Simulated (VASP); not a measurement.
**Al on the Si site in a supercell of Si**

How easily does Al on the Si site form in Si? The host is relaxed first, then a supercell is run with and without the defect.

Calculated with VASP 6.6.1; PBEsol; plane waves and PAW (Si), in the first sound run; inputs show where later runs differ.

Experimental background.

For Si, diamond cubic (bulk crystal), “Periodic corner holes on the Si(111)-7×7 surface can trap silver atoms” (2022, pmc:9142567) quotes earlier work: lattice constant a (cubic lattice parameter, quoted experimental value) 5.431 Å [literature experimental value quoted without source or temperature in the computational …].

“Enhanced near-infrared absorber: two-step fabricated structured black silicon and its device application” (2018, pmc:6179974) reports for Si, diamond cubic, by absorptance spectroscopy with Tauc analysis (unstructured n-type silicon wafer, reference for black silicon, 300 K): band gap (indirect optical gap from Tauc plot of Kubelka-Munk function) 1.12 eV [Extrapolated Tauc tangent of Kubelka-Munk function at room temperature; phonon-assisted …].

This is a report of a sequence of runs, with most program output left out.

## (1) The host crystal

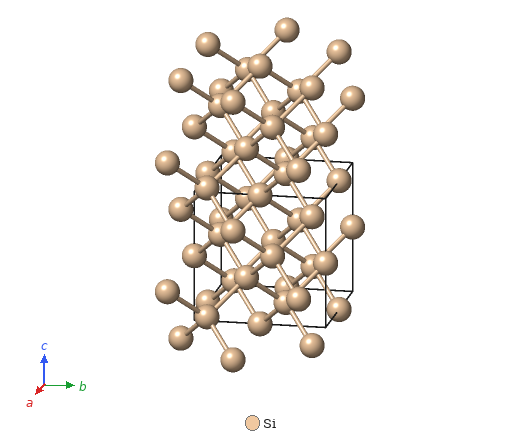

Start, viewed slightly off an axis; silicon light orange. 2×1×2 cells are drawn. This picture shows the conventional cell, with its axes. Some periodic images of atoms are drawn too.

Structure file:

```
Si
1.0
     0.00000    2.71500    2.71500
     2.71500    0.00000    2.71500
     2.71500    2.71500    0.00000
Si
2
Direct
  0.00000 0.00000 0.00000
  0.25000 0.25000 0.25000
```

## (2) The host at zero pressure

The later steps need the crystal at this functional's own lattice; a raised cutoff keeps the stress reliable while the cell changes.

Contents of INCAR:

```
SYSTEM = Si
PREC = Accurate
ENCUT = 350
EDIFF = 1E-06
NELM = 120
ISMEAR = 0
SIGMA = 0.05
LREAL = .FALSE.
ALGO = Normal
GGA = PS
NBANDS = 10
LORBIT = 11
LWAVE = .FALSE.
LCHARG = .FALSE.
KPAR = 8
IBRION = 2
NSW = 40
ISIF = 3
EDIFFG = -0.02
POTIM = 0.4
```

Contents of POSCAR:

```
Si
1.0
    0.0000000000      2.7150000000      2.7150000000
    2.7150000000      0.0000000000      2.7150000000
    2.7150000000      2.7150000000      0.0000000000
Si
2
Direct
    0.0000000000      0.0000000000      0.0000000000
    0.2500000000      0.2500000000      0.2500000000
```

Contents of KPOINTS:

```
Automatic mesh
0
Gamma
6 6 6
0 0 0
```

The projector-augmented-wave data sets are Si (PBE family, release 64).

Started as:

```bash
$ mpirun -np 8 vasp_std
```

It took 7 s on 8 MPI ranks of AMD EPYC 7R43, shared host; peak memory 0.82 GiB.

The gap is read on the k-mesh alone, so it is an upper bound where the band edges lie off the mesh. The PAW data sets were made with PBE, which is usual practice but a small mismatch for other functionals. The run keeps the 48 symmetry operations of its start, so it cannot find a distortion of lower symmetry.

Relaxation path:

```tsv
step	energy less that of the first step (eV)	largest force (eV/Å)	pressure (GPa)	volume (Å³)
1	0.0000	0.0000	0.33	40.03
2	-0.0001	0.0000	-0.12	40.22
```

```tsv
conventional cell, symmetrised	before	after	change
a (Å)	5.430	5.439	+0.2 %
b (Å)	5.430	5.439	+0.2 %
c (Å)	5.430	5.439	+0.2 %
volume (Å³/atom)	20.01	20.11	+0.5 %
```

The relaxed structure:

```xyz
2
Lattice="0.0000 2.7194 2.7194 2.7194 0.0000 2.7194 2.7194 2.7194 0.0000" Properties=species:S:1:pos:R:3 pbc="T T T"
Si    0.0000    0.0000    0.0000
Si    1.3597    1.3597    1.3597
```

Numbers from this step:

```yaml
electronic_cycles: 15
electrons: 8
free_energy_toten: -11.47 eV
fermi_energy: 5.967 eV
metallic: no
gap_on_the_k_mesh: 0.5940 eV
least_direct_gap_on_the_k_mesh: 2.512 eV
```

The run ended after 2 ionic steps, 0.000 eV below its first step, once forces and stress met EDIFFG = -0.02.

## (3) Screening in the host

Charged cells interact with their images through the host's screening, so the correction needs its dielectric constant.

Contents of INCAR:

```
SYSTEM = Si
PREC = Accurate
ENCUT = 300
EDIFF = 1E-08
NELM = 120
ISMEAR = 0
SIGMA = 0.05
LREAL = .FALSE.
ALGO = Normal
GGA = PS
NBANDS = 10
LWAVE = .FALSE.
LCHARG = .FALSE.
KPAR = 8
LEPSILON = .TRUE.
IBRION = 8
NSW = 1
```

Contents of POSCAR:

```
Si
1.0
    0.0000000000      2.7193632736      2.7193632736
    2.7193632736      0.0000000000      2.7193632736
    2.7193632736      2.7193632736      0.0000000000
Si
2
Direct
    0.0000000000      0.0000000000      0.0000000000
    0.2500000000      0.2500000000      0.2500000000
```

Contents of KPOINTS:

```
Automatic mesh
0
Gamma
7 7 7
0 0 0
```

Started as:

```bash
$ mpirun -np 8 vasp_std
```

Wall time 56 s (8 MPI ranks); peak memory 1.1 GiB; 7 min of CPU time.

Energies printed during the response cycles are not total energies of the cell.

This step gave:

- pressure of the cell: -0.2364 GPa
- largest force of the cell: 0 eV/Å
- Fermi energy: 5.963 eV
- gap on the k-mesh: 0.4631 eV
- least direct gap on the k-mesh: 2.516 eV

Electronic dielectric tensor with local fields:

```
15.49  0.00  0.00
 0.00 15.49  0.00
 0.00  0.00 15.49
```

The ionic part of the static dielectric tensor vanishes.

The Born effective charge vanishes on all sites.

No line of the infrared spectrum has any intensity.

The electrons screen with a mean of 15.49 and the ions add 0.00; the sum enters the correction.

## (4) The supercell without the defect

System of this step: Si. The cell holds 64 atoms: 64 Si. Cell: a = 10.877 Å, b = 10.877 Å, c = 10.877 Å, α = 90.0°, β = 90.0°, γ = 90.0°. It derives from Si.

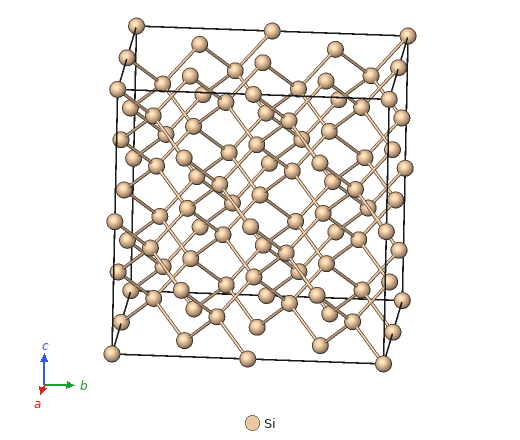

The cell of this step (silicon light orange). Bonds to atoms that aren't drawn are left out. Some periodic images of atoms are drawn too.

The same cell, mesh and cutoff without the defect give the energy to subtract and, in a gapped host, the band edges to count from, so that most errors cancel.

Contents of INCAR:

```
SYSTEM = Si
PREC = Normal
ENCUT = 300
EDIFF = 1E-05
NELM = 120
ISMEAR = 0
SIGMA = 0.05
LREAL = Auto
ALGO = Fast
GGA = PS
LORBIT = 11
LWAVE = .FALSE.
LCHARG = .FALSE.
KPAR = 4
NCORE = 2
```

Contents of POSCAR:

```
Si
1.0
   10.8774530944      0.0000000000      0.0000000000
    0.0000000000     10.8774530944      0.0000000000
    0.0000000000      0.0000000000     10.8774530944
Si
64
Direct
    0.5000000000      0.0000000000      0.0000000000
    0.7500000000      0.2500000000      0.0000000000
    0.7500000000      0.0000000000      0.2500000000
    0.0000000000      0.0000000000      0.0000000000
    0.2500000000      0.2500000000      0.0000000000
    0.5000000000      0.5000000000      0.0000000000
    0.7500000000      0.7500000000      0.0000000000
    0.2500000000      0.0000000000      0.2500000000
    0.5000000000      0.2500000000      0.2500000000
    0.7500000000      0.5000000000      0.2500000000
    0.5000000000      0.0000000000      0.5000000000
    0.7500000000      0.2500000000      0.5000000000
    0.7500000000      0.0000000000      0.7500000000
    0.0000000000      0.5000000000      0.0000000000
    0.2500000000      0.7500000000      0.0000000000
    0.0000000000      0.2500000000      0.2500000000
    0.2500000000      0.5000000000      0.2500000000
    0.5000000000      0.7500000000      0.2500000000
    0.0000000000      0.0000000000      0.5000000000
    0.2500000000      0.2500000000      0.5000000000
    0.5000000000      0.5000000000      0.5000000000
    0.7500000000      0.7500000000      0.5000000000
    0.2500000000      0.0000000000      0.7500000000
    0.5000000000      0.2500000000      0.7500000000
    0.7500000000      0.5000000000      0.7500000000
    0.0000000000      0.7500000000      0.2500000000
    0.0000000000      0.5000000000      0.5000000000
    0.2500000000      0.7500000000      0.5000000000
    0.0000000000      0.2500000000      0.7500000000
    0.2500000000      0.5000000000      0.7500000000
    0.5000000000      0.7500000000      0.7500000000
    0.0000000000      0.7500000000      0.7500000000
    0.6250000000      0.1250000000      0.1250000000
    0.8750000000      0.3750000000      0.1250000000
    0.8750000000      0.1250000000      0.3750000000
    0.1250000000      0.1250000000      0.1250000000
    0.3750000000      0.3750000000      0.1250000000
    0.6250000000      0.6250000000      0.1250000000
    0.8750000000      0.8750000000      0.1250000000
    0.3750000000      0.1250000000      0.3750000000
    0.6250000000      0.3750000000      0.3750000000
    0.8750000000      0.6250000000      0.3750000000
    0.6250000000      0.1250000000      0.6250000000
    0.8750000000      0.3750000000      0.6250000000
    0.8750000000      0.1250000000      0.8750000000
    0.1250000000      0.6250000000      0.1250000000
    0.3750000000      0.8750000000      0.1250000000
    0.1250000000      0.3750000000      0.3750000000
    0.3750000000      0.6250000000      0.3750000000
    0.6250000000      0.8750000000      0.3750000000
    0.1250000000      0.1250000000      0.6250000000
    0.3750000000      0.3750000000      0.6250000000
    0.6250000000      0.6250000000      0.6250000000
    0.8750000000      0.8750000000      0.6250000000
    0.3750000000      0.1250000000      0.8750000000
    0.6250000000      0.3750000000      0.8750000000
    0.8750000000      0.6250000000      0.8750000000
    0.1250000000      0.8750000000      0.3750000000
    0.1250000000      0.6250000000      0.6250000000
    0.3750000000      0.8750000000      0.6250000000
    0.1250000000      0.3750000000      0.8750000000
    0.3750000000      0.6250000000      0.8750000000
    0.6250000000      0.8750000000      0.8750000000
    0.1250000000      0.8750000000      0.8750000000
```

Contents of KPOINTS:

```
Automatic mesh
0
Gamma
2 2 2
0 0 0
```

Started as:

```bash
$ mpirun -np 8 vasp_std
```

Run time: 2.2 min. Hardware: 8 MPI ranks; peak memory 2.3 GiB.

A gap read on the k-mesh alone can miss the band edges.

This step gave:

| Item | Value |
| --- | --- |
| electronic cycles | 16 |
| electrons | 256 |
| free energy (TOTEN) | -367.5416 eV |
| Fermi energy | 6.022 eV |
| gap on the k-mesh | 0.5103 eV |

No direct gap is given, since this cell folds other wave vectors onto the zone centre.

The perfect cell has a gap of 0.51 eV on this mesh, with its valence-band top at 5.751 eV, and charged states follow.

## (5) Reference Al

This step: PBEsol; plane waves and PAW (Al) (VASP 6.6.1).

System of this step: Al. Symmetry: Fm-3m, No. 225, cubic system. The conventional cell has a = 4.050 Å, b = 4.050 Å, c = 4.050 Å, α = 90.00°, β = 90.00°, γ = 90.00°. Al has 12 Al at 2.86 Å nearest.

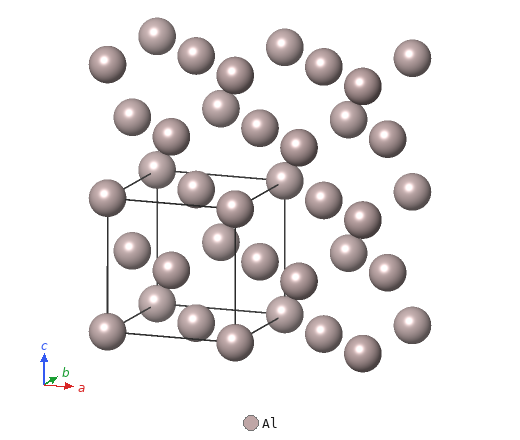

The cell of this step (aluminium light grey). 2×1×2 conventional cells are drawn. Some periodic images of atoms are drawn too.

The reference for Al is its crystal, relaxed at the cutoff of the large cell.

Contents of INCAR:

```
SYSTEM = Al
PREC = Normal
ENCUT = 300
EDIFF = 1E-05
NELM = 120
ISMEAR = 1
SIGMA = 0.1
LREAL = Auto
ALGO = Fast
GGA = PS
NBANDS = 7
LORBIT = 11
LWAVE = .FALSE.
LCHARG = .FALSE.
KPAR = 8
IBRION = 2
NSW = 25
ISIF = 3
EDIFFG = -0.02
POTIM = 0.4
```

Contents of POSCAR:

```
Al
1.0
    0.0000000000      2.0250000000      2.0250000000
    2.0250000000      0.0000000000      2.0250000000
    2.0250000000      2.0250000000      0.0000000000
Al
1
Direct
    0.0000000000      0.0000000000      0.0000000000
```

Contents of KPOINTS:

```
Automatic mesh
0
Gamma
11 11 11
0 0 0
```

PAW data sets: Al (PBE family, release 64).

Started as:

```bash
$ mpirun -np 8 vasp_std
```

Run time: 2.8 s. Hardware: 8 MPI ranks; peak memory 0.57 GiB.

This run has no spin polarisation. Its electron count is odd, so without a moment it is a metal by construction. The k-mesh is coarse for a metal.

Relaxation path:

```tsv
step	energy less that of the first step (eV)	largest force (eV/Å)	pressure (GPa)	volume (Å³)
1	0.0000	0.0000	-2.23	16.61
2	-0.0031	0.0000	0.07	16.17
```

```tsv
conventional cell, symmetrised	before	after	change
a (Å)	4.050	4.014	-0.9 %
b (Å)	4.050	4.014	-0.9 %
c (Å)	4.050	4.014	-0.9 %
volume (Å³/atom)	16.61	16.17	-2.7 %
```

The relaxed structure:

```cif
data_structure
_symmetry_space_group_name_H-M 'P 1'
_symmetry_Int_Tables_number 1
_cell_length_a 2.8382
_cell_length_b 2.8382
_cell_length_c 2.8382
_cell_angle_alpha 60.000
_cell_angle_beta 60.000
_cell_angle_gamma 60.000
_cell_volume 16.17
loop_
_atom_site_label
_atom_site_type_symbol
_atom_site_fract_x
_atom_site_fract_y
_atom_site_fract_z
_atom_site_occupancy
Al1 Al 0.00000 0.00000 0.00000 1
```

This step gave:

- electronic cycles: 13
- electrons: 3
- free energy (TOTEN): -4.097 eV
- energy at zero smearing: -4.096 eV
- Fermi energy: 8.173 eV
- metallic: yes

The run ended after 2 ionic steps, 0.003 eV below its first step, once forces and stress met EDIFFG = -0.02.

Energy at zero smearing: -4.09621 eV.

## (6) The defect cell, spin collinear, charge 0

This step: PBEsol, spin-polarised, with small moments to start from; plane waves and PAW (Al, Si) (VASP 6.6.1).

System of this step: AlSi63. The cell holds 64 atoms: 1 Al and 63 Si. Cell: a = 10.877 Å, b = 10.877 Å, c = 10.877 Å, α = 90.0°, β = 90.0°, γ = 90.0°. It derives from Si. Nearest the centre at fractional (0.500, 0.000, 0.000): Al1 at 0.02 Å, Si63 at 2.32 Å, Si33 at 2.32 Å, Si55 at 2.33 Å, Si47 at 2.38 Å, Si31 at 3.85 Å, Si18 at 3.85 Å, Si15 at 3.85 Å.

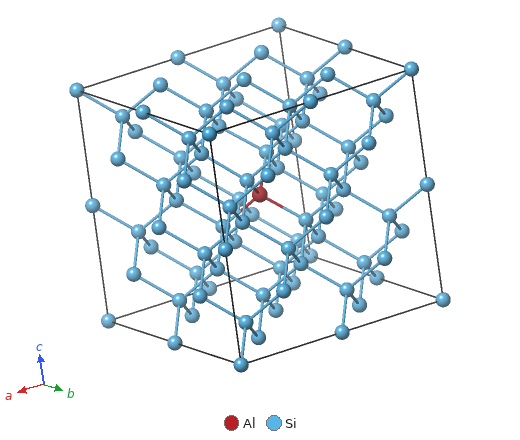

The cell of this step (aluminium red, silicon blue). Bonds to atoms that aren't drawn are left out. Some periodic images of atoms are drawn too.

Atoms within 3.3 Å of the defect's centre start slightly displaced, with symmetry off, so that a distortion can develop. The atoms relax at the host's fixed cell.

Contents of INCAR:

```
SYSTEM = AlSi63
PREC = Normal
ENCUT = 300
EDIFF = 1E-05
NELM = 120
ISMEAR = 0
SIGMA = 0.05
LREAL = Auto
ALGO = Fast
GGA = PS
ISPIN = 2
MAGMOM = 0.6 0 0 0 0 0 0 0 0 0 0 0 0 0 0 0 0 0 0 0 0 0 0 0 0 0 0 0 0 0 0 0 0.6 0 0 0 0 0 0 0 0 0 0 0 0 0 0 0 0 0 0 0 0 0 0.6 0 0 0 0 0 0 0 0.6 0
LORBIT = 11
LWAVE = True
LCHARG = .TRUE.
KPAR = 4
NCORE = 2
IBRION = 2
NSW = 50
ISIF = 2
EDIFFG = -0.03
POTIM = 0.4
MAXMIX = 40
ISYM = 0
```

Contents of POSCAR:

```
AlSi63
1.0
   10.8774530944      0.0000000000      0.0000000000
    0.0000000000     10.8774530944      0.0000000000
    0.0000000000      0.0000000000     10.8774530944
Al Si
1 63
Direct
    0.5003467600      0.9996356500      0.0017662800
    0.7500000000      0.2500000000      0.0000000000
    0.7500000000      0.0000000000      0.2500000000
    0.0000000000      0.0000000000      0.0000000000
    0.2500000000      0.2500000000      0.0000000000
    0.5000000000      0.5000000000      0.0000000000
    0.7500000000      0.7500000000      0.0000000000
    0.2500000000      0.0000000000      0.2500000000
    0.5000000000      0.2500000000      0.2500000000
    0.7500000000      0.5000000000      0.2500000000
    0.5000000000      0.0000000000      0.5000000000
    0.7500000000      0.2500000000      0.5000000000
    0.7500000000      0.0000000000      0.7500000000
    0.0000000000      0.5000000000      0.0000000000
    0.2500000000      0.7500000000      0.0000000000
    0.0000000000      0.2500000000      0.2500000000
    0.2500000000      0.5000000000      0.2500000000
    0.5000000000      0.7500000000      0.2500000000
    0.0000000000      0.0000000000      0.5000000000
    0.2500000000      0.2500000000      0.5000000000
    0.5000000000      0.5000000000      0.5000000000
    0.7500000000      0.7500000000      0.5000000000
    0.2500000000      0.0000000000      0.7500000000
    0.5000000000      0.2500000000      0.7500000000
    0.7500000000      0.5000000000      0.7500000000
    0.0000000000      0.7500000000      0.2500000000
    0.0000000000      0.5000000000      0.5000000000
    0.2500000000      0.7500000000      0.5000000000
    0.0000000000      0.2500000000      0.7500000000
    0.2500000000      0.5000000000      0.7500000000
    0.5000000000      0.7500000000      0.7500000000
    0.0000000000      0.7500000000      0.7500000000
    0.6254440600      0.1233851100      0.1213009200
    0.8750000000      0.3750000000      0.1250000000
    0.8750000000      0.1250000000      0.3750000000
    0.1250000000      0.1250000000      0.1250000000
    0.3750000000      0.3750000000      0.1250000000
    0.6250000000      0.6250000000      0.1250000000
    0.8750000000      0.8750000000      0.1250000000
    0.3750000000      0.1250000000      0.3750000000
    0.6250000000      0.3750000000      0.3750000000
    0.8750000000      0.6250000000      0.3750000000
    0.6250000000      0.1250000000      0.6250000000
    0.8750000000      0.3750000000      0.6250000000
    0.8750000000      0.1250000000      0.8750000000
    0.1250000000      0.6250000000      0.1250000000
    0.3684765000      0.8783887100      0.1259366700
    0.1250000000      0.3750000000      0.3750000000
    0.3750000000      0.6250000000      0.3750000000
    0.6250000000      0.8750000000      0.3750000000
    0.1250000000      0.1250000000      0.6250000000
    0.3750000000      0.3750000000      0.6250000000
    0.6250000000      0.6250000000      0.6250000000
    0.8750000000      0.8750000000      0.6250000000
    0.3735382400      0.1243486900      0.8800098400
    0.6250000000      0.3750000000      0.8750000000
    0.8750000000      0.6250000000      0.8750000000
    0.1250000000      0.8750000000      0.3750000000
    0.1250000000      0.6250000000      0.6250000000
    0.3750000000      0.8750000000      0.6250000000
    0.1250000000      0.3750000000      0.8750000000
    0.3750000000      0.6250000000      0.8750000000
    0.6236856000      0.8788308000      0.8759693100
    0.1250000000      0.8750000000      0.8750000000
```

Contents of KPOINTS:

```
Automatic mesh
0
Gamma
2 2 2
0 0 0
```

Potentials, in the order of the species: Al and Si (PBE family, release 64).

Started as:

```bash
$ mpirun -np 8 vasp_std
```

Run time: 39 min. Hardware: 8 MPI ranks; peak memory 5.2 GiB.

The steps of the relaxation:

```tsv
step	energy less that of the first step (eV)	largest force (eV/Å)
1	0.0000	1.3452
2	-0.1828	0.4832
3	-0.2048	0.3335
4	-0.2239	0.1392
5	-0.2285	0.1098
6	-0.2325	0.0700
7	-0.2335	0.0546
8	-0.2347	0.0359
9	-0.2350	0.0367
10	-0.2355	0.0171
```

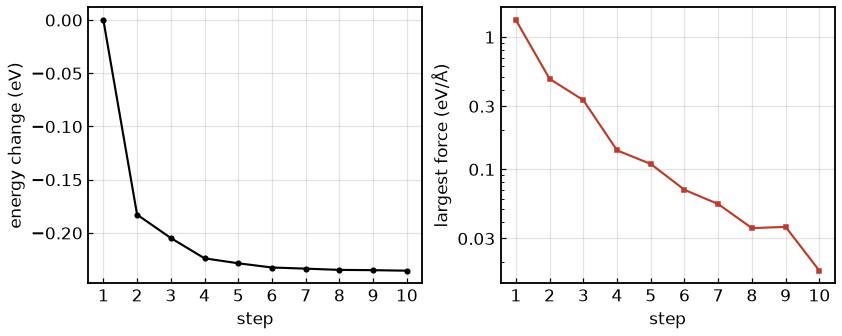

Energy and largest force along the relaxation.

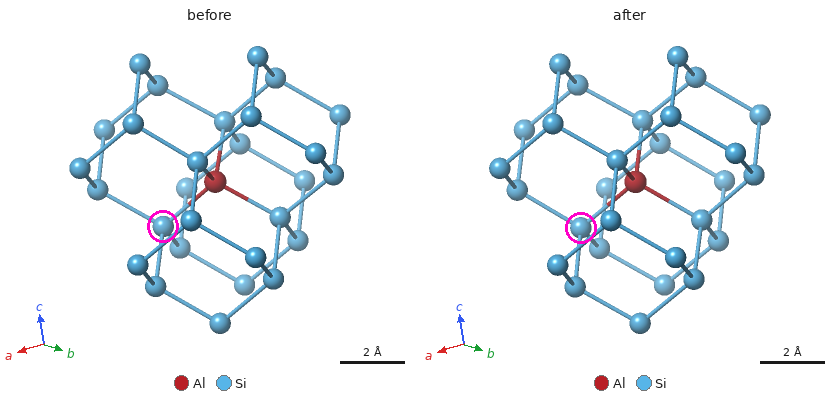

Before and after: the atoms that start within 5 Å of the centre. Si63, which moves most, is ringed if it is among them.

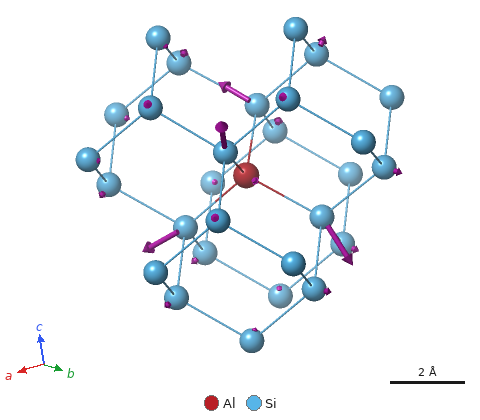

Displacements in the relaxation near the centre, exaggerated; the longest in the cell stands for 0.10 Å.

The atoms that moved most (Å):

```tsv
atom	dx	dy	dz	length
Si63	0.046	-0.072	-0.044	0.096
Si33	0.032	0.052	0.073	0.095
Si55	-0.021	0.042	-0.083	0.095
Si47	0.023	-0.073	0.032	0.083
Si8	-0.017	-0.005	0.015	0.023
Si15	-0.013	-0.010	0.009	0.018
Si5	-0.012	0.012	-0.007	0.018
Si18	-0.014	-0.007	0.009	0.018
```

This step gave:

| Property | Result |
| --- | --- |
| electronic cycles | 60 |
| electrons | 255 |
| free energy (TOTEN) | -364.9367 eV |
| energy at zero smearing | -364.9300 eV |
| Fermi energy | 5.638 eV |

The spin moment in the PAW sphere vanishes on all atoms.

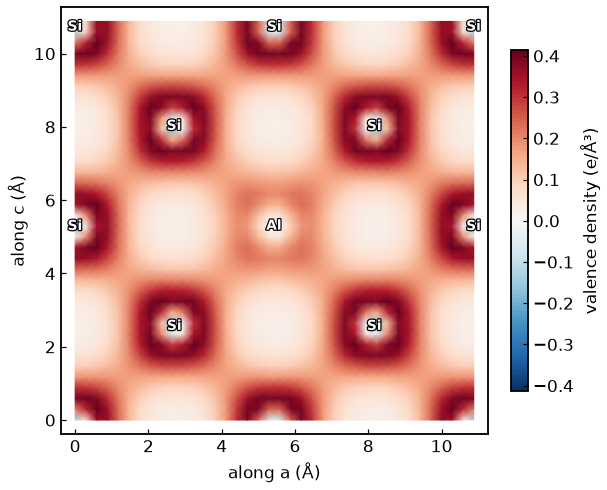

Valence density in the ac plane at fractional y = 0.000, through the centre, with atoms of Al and Si within 0.45 Å of it. It is the smooth field of the valence electrons, not physical close to the nuclei.

The run ended after 10 ionic steps, 0.235 eV below its first step, once the forces on the free atoms met EDIFFG = -0.03.

The 4 first neighbours (Si) lie 2.36 Å from the site in the perfect crystal and 2.42 Å on average after the relaxation (+2.6 %).

Levels at the Fermi energy are partly filled: the carrier is shared among close levels or spread over a band.

[end of part 1 of 2]

[Lines on the potential files, build, host, timing and source positions are cut from VASP's logs without a mark.]

[Logs are printed without paths, hosts, clocks, repeated set-up lines and the standing remarks that a program may print on its own settings, such as how far it seeks lower states.]

[Hosts, paths, dates, database ids (printed as entryN), source tags and the programs' standing remarks are cut or masked in the printed files.]

[Runs that stopped without an error message from VASP are left out.]

[In band tables of VASP the shares of atoms and orbitals are scaled to a sum of 1 inside the atoms' spheres.]
